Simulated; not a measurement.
Single-point calculation of Na2S

System: Na2S (6 atoms in the cell).
Method: DFT, PBE, plane waves, PAW, no spin polarisation.

The structure derives from an entry of the Crystallography Open Database. Figures and captions count atoms from 1; the log counts them from 0 in places.

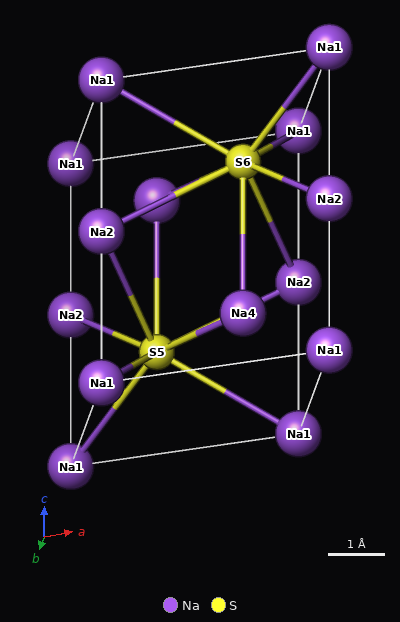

Figure 1. The structure (ball-and-stick view of the cell of the calculation, seen at an oblique angle; atoms are numbered from 1 in the order of the input). An atom can appear more than once, as a periodic image.

## Summary

- outcome: converged
- space group (tolerance 0.01 Å): P6₃/mmc (194)
- electrons treated: 48
- free energy: −7754.5660 eV
- Fermi energy: 7.139 eV
- pressure: 10.99 GPa
- largest force (length of the vector): under 0.001 eV/Å
- hardware: 4 threads of Arm Neoverse V1, 24 GiB of memory available, shared host
- peak memory: 0.27 GiB

Settings chosen away from the usual ones: accuracy = "low", kpoints.mp_grid.grid = [2, 2, 1]. These settings are looser than, or depart from, a standard set-up, so the numbers are not reference values for this system. The input asks for low accuracy.

## The input
```yaml
crystal:
  lattice:
    - [4.438688007456, -2.894457491102e-11, 1.418720418102e-30]
    - [-2.219344003703, 3.844016573945, -1.883943295935e-19]
    - [2.019523788933e-34, -2.857505741697e-19, 5.784154415395]
  atoms:
    - { symbol: Na, position: [-3.428135618666e-35, -6.628285841904e-36, -2.451375301287e-50] }
    - { symbol: Na, position: [-3.310192091916e-35, -1.203706215242e-35, 0.5] }
    - { symbol: Na, position: [0.3333333333333, 0.6666666666667, 0.75] }
    - { symbol: Na, position: [0.6666666666667, 0.3333333333333, 0.25] }
    - { symbol: S, position: [0.3333333333333, 0.6666666666667, 0.25] }
    - { symbol: S, position: [0.6666666666667, 0.3333333333333, 0.75] }
basis:
  ecutwfc: 420
  ecutrho_ratio: 4
kpoints:
  mp_grid: { grid: [2, 2, 1] }
hamiltonian:
  xc: pbe
scf:
  occupations: { method: gaussian, width: 0.05 }
output:
  forces: true
  stress: true
accuracy: low
```

Launched with:
```bash
dft run input.yaml --threads 4 --pin off --max-ram 8192MiB --backend cpu --events-out ev --progress --plain --runs-dir out
```

## The program's output
```
Engine: dft, aarch64-unknown-linux-gnu
Pseudopotentials: kind: paw
Pseudopotential: Na, paw, valence charge 9, recommended cutoff 420 eV (normal), Na.paw
Pseudopotential: S, paw, valence charge 6, recommended cutoff 420 eV (normal), S.paw
Functional definition: PBE
  parameter kappa = 0.804
  parameter beta = 0.06672455060314922
  exchange = pbe_x(kappa = kappa, mu = beta*pi^2/3)
  correlation = pbe_c(beta = beta)
Crystal: 6 atoms, lattice volume = 98.692 Å³
Basis set: ecut = 420 eV, 1945 PW (Γ), exchange–correlation on 60×60×80 points (8 copies of the dense FFT grid, shifted against one another)
Bands: 30, of which v1, the nominal top of the filled ones, is band 24 counted from 1 (23 counted from 0)
Symmetry: 24 space group operations
Space group: P63/mmc (ITA 194), of the structure as read, at distance tolerance 4.6e-5 Å
k-points: 2 of 4
Non-local potential: Na, projectors of the file, l = 0: 3, l = 1: 2, l = 2: 1
Non-local potential: S, projectors of the file, l = 0: 2, l = 1: 2, l = 2: 2
PAW form: soft (Blöchl's): semilocal exchange-correlation on the pseudo side does not see the compensation charge
PAW one-centre angular grid: Na, 110 points (default); XC on 64 Gauss nodes
PAW one-centre angular grid: S, 110 points (default); XC on 64 Gauss nodes
Initial density: superposition of atomic densities (neutral atoms: chi_scale 0, normalization atom), corrected by the library's trained network
Initial wavefunctions: pseudopotential atomic-orbital guess
Functional: x = pbe(κ = 0.804, μ = 0.2195149727645171), c = pbe(β = 0.06672455060314922)
SCF iter   1: F=—  HF=-7754.568379 eV  |F-HF|=—  |Δ(HF+E_count)|=         —  Δρ=2.28e-3  dr2=6.08e-3  ethr=1.77e-3  ⟨swp⟩=5.0  Hψ=236  notcnv=0
preconditioner: auto → Resta (q_TF=auto, 2.419 Å⁻¹)  ε∞=3.2  [insulator: Δε(μ)=2.422 eV  Ē_g=9.972 eV  σ=0.050 eV  W_gap=1.00  n_scr=22 (ndim 8)  ℏωp=15.0 eV  f_vac=0.000  D(μ)=0.00/eV (n_scr^D=0)  ε∞_Penn≈3.2]
SCF iter   2: F=—  HF=-7754.565762 eV  |F-HF|=—  |Δ(HF+E_count)|=   2.62e-3  Δρ=1.24e-3  dr2=1.67e-3  ethr=1.27e-5  ⟨swp⟩=2.0  Hψ=105  notcnv=0
SCF iter   3: F=—  HF=-7754.565906 eV  |F-HF|=—  |Δ(HF+E_count)|=   1.44e-4  Δρ=5.23e-4  dr2=2.18e-4  ethr=3.47e-6  ⟨swp⟩=2.0  Hψ=79  notcnv=0
automatic band count: iteration 3 solves 28 bands in place of 30: the levels show a gap, and the empty bands left out lie too high to hold charge; the band table lists the bands solved (type scf.n_extra_bands for more)
SCF iter   4: F=—  HF=-7754.565939 eV  |F-HF|=—  |Δ(HF+E_count)|=   3.28e-5  Δρ=1.38e-4  dr2=2.40e-5  ethr=4.55e-7  ⟨swp⟩=2.0  Hψ=83  notcnv=0
SCF iter   5: F=—  HF=-7754.565953 eV  |F-HF|=—  |Δ(HF+E_count)|=   1.45e-5  Δρ=3.80e-5  dr2=1.80e-6  ethr=5.00e-8  ⟨swp⟩=2.0  Hψ=100  notcnv=0
SCF iter   6: F=-7754.565954 eV  HF=-7754.565954 eV  |F-HF|=3.46e-8  |Δ(HF+E_count)|=   6.55e-7  Δρ=1.05e-5  dr2=6.57e-8  ethr=2.08e-10  ⟨swp⟩=3.0  Hψ=256  notcnv=0
SCF 1 converged in 6 iterations: F = -7754.565954 eV  dr2 = 6.57e-8
  greatest PAW one-centre occupation: 0.999 electrons in one spin orbital (limit 2), on the Na atom at site 2 (counted from 0), in its partial waves of l = 0
SCF converged after 6 iterations
Free energy (F): -7754.565954 eV
Harris-Foulkes:  -7754.565954 eV  (|F-HF|=3.46e-8)
Internal energy: -7754.565954 eV  (E = F + TS)
E sigma→0 (E₀):  -7754.565954 eV
Fermi energy:    7.138951 eV
--- Per-component energies (eV) ---
  E_band       = -753.832033
  E_kinetic    = 708.757927
  E_local      = -4939.815212  (includes V_loc(G=0)·N_el)
  E_nonlocal   = 518.926424
  E_hartree    = 1755.249317
  E_xc         = -357.059285
  E_vxc        = -384.454339  (∫ρ·V_xc dr)
  E_paw        = -2252.994670  (= ΣΔE_a)
  E_vpaw       = -167.755978  (= ΣTr[D̂ρ^β])
  E_aug_tail   = -0.000116  (compensation charges beyond the density's cutoff)
  E_ewald      = -3187.630339
  E_smearing   = -0.000000  (= −TS)
  E_closure    = -0.000000  (closes the sum)
  Σ components = -7754.565954   (vs F -7754.565954, Δ=0.00e0)
--- Forces (eV/Å), atoms counted from 1 ---
  atom   1  Na     0.00000000     0.00000000     0.00000000
  atom   2  Na     0.00000000     0.00000000    -0.00000000
  atom   3  Na    -0.00000000    -0.00000000    -0.00000000
  atom   4  Na     0.00000000     0.00000000     0.00000000
  atom   5  S      0.00000000    -0.00000000    -0.00000000
  atom   6  S      0.00000000     0.00000000     0.00000000
  max |Σ_I F_I| component: 1.85e-17 eV/Å
--- Stress (GPa, compression-positive) ---
       10.388478       0.000000       0.000000
        0.000000      10.388478      -0.000000
        0.000000      -0.000000      12.197814
  P = ⅓ Tr σ = 10.9916 GPa (109.916 kbar)
```

The run behind this (6 atoms in its input) took 0.34 s of wall time on 4 threads of Arm Neoverse V1. The machine was shared, so the time is rough. The program was a development build.
